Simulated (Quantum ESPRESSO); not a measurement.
**FeSi$_{2}$: 7 runs along one coordinate**

System: FeSi$_{2}$ (3 atoms in the cell).
Method: Kohn-Sham DFT of a periodic cell, PBEsol, GBRV 1.5 PBEsol, spin-polarised (Quantum ESPRESSO 7.5).

The 7 runs differ only in the geometry, by an even scaling of the cell at fixed fractional positions. The structure derives from an entry of the Crystallography Open Database.

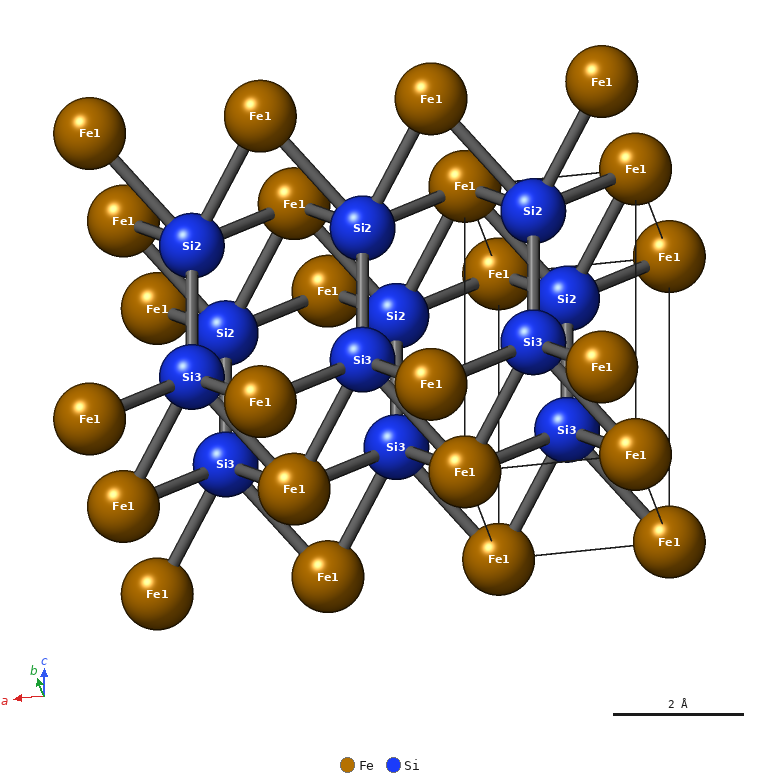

Figure 1. The structure of run 4 (ball-and-stick view of the cell of the calculation, repeated 3 × 2 × 1, seen at an oblique angle; atoms are numbered from 1 in the order of the input).

**Input of run 4**
```
&CONTROL
  calculation = 'scf'
  prefix = 'pwscf'
  outdir = './tmp'
  pseudo_dir = './pseudo'
  tstress = .true.
  disk_io = 'nowf'
/
&SYSTEM
  ibrav = 0
  nat = 3
  ntyp = 2
  ecutwfc = 56
  ecutrho = 448
  nbnd = 22
  occupations = 'smearing'
  smearing = 'fd'
  degauss = 0.00367493
  nspin = 2
  starting_magnetization(1) = 0.1875
  starting_magnetization(2) = 0
/
&ELECTRONS
  conv_thr = 6d-10
  electron_maxstep = 120
  mixing_beta = 0.3
/
ATOMIC_SPECIES
Fe    55.8450 fe_pbesol_v1.5.uspp.F.UPF
Si    28.0850 si_pbesol_v1.uspp.F.UPF
CELL_PARAMETERS angstrom
   2.6840000000    0.0000000000    0.0000000000
   0.0000000000    2.6840000000    0.0000000000
   0.0000000000    0.0000000000    5.1280000000
ATOMIC_POSITIONS crystal
Fe     0.0000000000    0.0000000000    0.0000000000
Si     0.5000000000    0.5000000000    0.7300000000
Si     0.5000000000    0.5000000000    0.2700000000
K_POINTS automatic
10 10 5 0 0 0
```

Command:
```bash
OMP_NUM_THREADS=1 mpirun -n 2 pw.x -nk 2 -in pw.in > pw.out
```

Run 2 differs from it as follows:
```diff
-   2.6840000000    0.0000000000    0.0000000000
-   0.0000000000    2.6840000000    0.0000000000
-   0.0000000000    0.0000000000    5.1280000000
+   2.6477252830    0.0000000000    0.0000000000
+   0.0000000000    2.6477252830    0.0000000000
+   0.0000000000    0.0000000000    5.0586942069
```

**Results, with one run withheld**

```tsv
run	volume per atom (Å³)	free energy per atom, from the lowest run given (meV)	pressure (GPa)
1	11.575	23.04	12.39
2	11.821	?	?
3	12.068	0.64	2.54
4	12.314	0.00	−1.64
5	12.560	5.44	−5.38
6	12.806	16.30	−8.71
7	13.053	31.92	−11.61
```

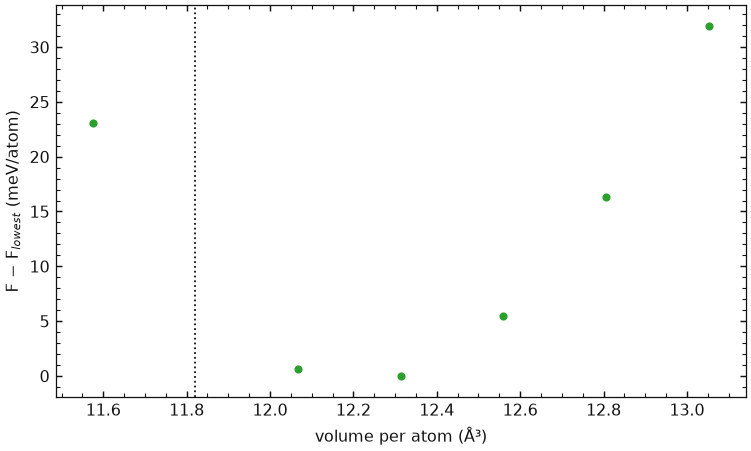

Figure 2. Free energy per atom of the runs given; the dotted line marks run 2.

Estimate the energy of run 2 from the others.

A cubic polynomial in V^(−2/3) (the Birch–Murnaghan form), fitted to the 6 runs given, misses them by at most 0.03 meV per atom. With x = V^(−2/3) − 0.18686 Å⁻², it reads F = 0.91938 − 1668.7 x + 4.8778e+05 x² + 9.7789e+05 x³ (meV per atom). At run 2 it gives 8.03 meV per atom, and the run itself gives 8.06. The slope of the fit gives a pressure −dF/dV of 7.20 GPa there, and the run prints 7.19 GPa. The fit has its minimum at 12.213 Å³ per atom, where V d²F/dV² gives 204 GPa. Cell shape and fractional positions are held, so this is the stiffness under even scaling; the relaxed bulk modulus wasn't computed.

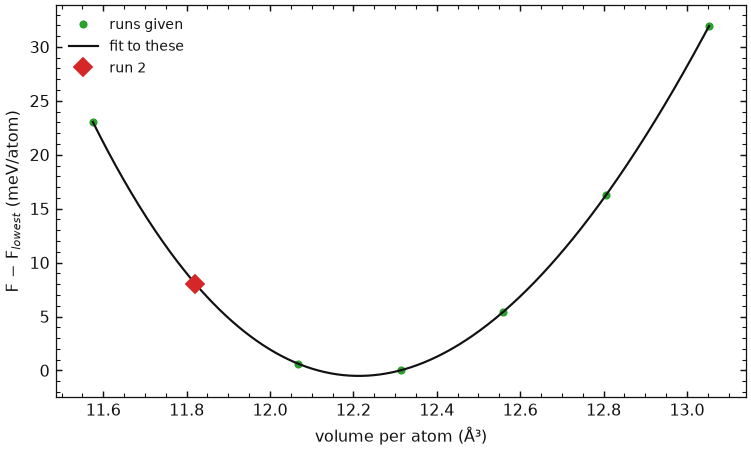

Figure 3. The fit and the withheld run.

**Some lines of the output (run 2)**
```
[...]
     total energy              =    -269.42558254 Ry
     total energy              =    -269.42560059 Ry
     total energy              =    -269.42555479 Ry
     total energy              =    -269.42556263 Ry
     total energy              =    -269.42559499 Ry
     total energy              =    -269.42562433 Ry
     total energy              =    -269.42562438 Ry
     total energy              =    -269.42562440 Ry
     total energy              =    -269.42562442 Ry
     the Fermi energy is    14.8336 ev
!    total energy              =    -269.42562443 Ry
     The total energy is F=E-TS. E is the sum of the following terms:
     Computing stress (Cartesian axis) and pressure
          total   stress  (Ry/bohr**3)                   (kbar)     P=       71.92
```

Timing: 7 timed runs behind this (PBEsol single point; inputs of 3 atoms) needed 44 to 58 s of wall time each (median 51 s), on 2 MPI ranks of Intel Xeon 6975P-C (Granite Rapids). The hosts were shared with other jobs.
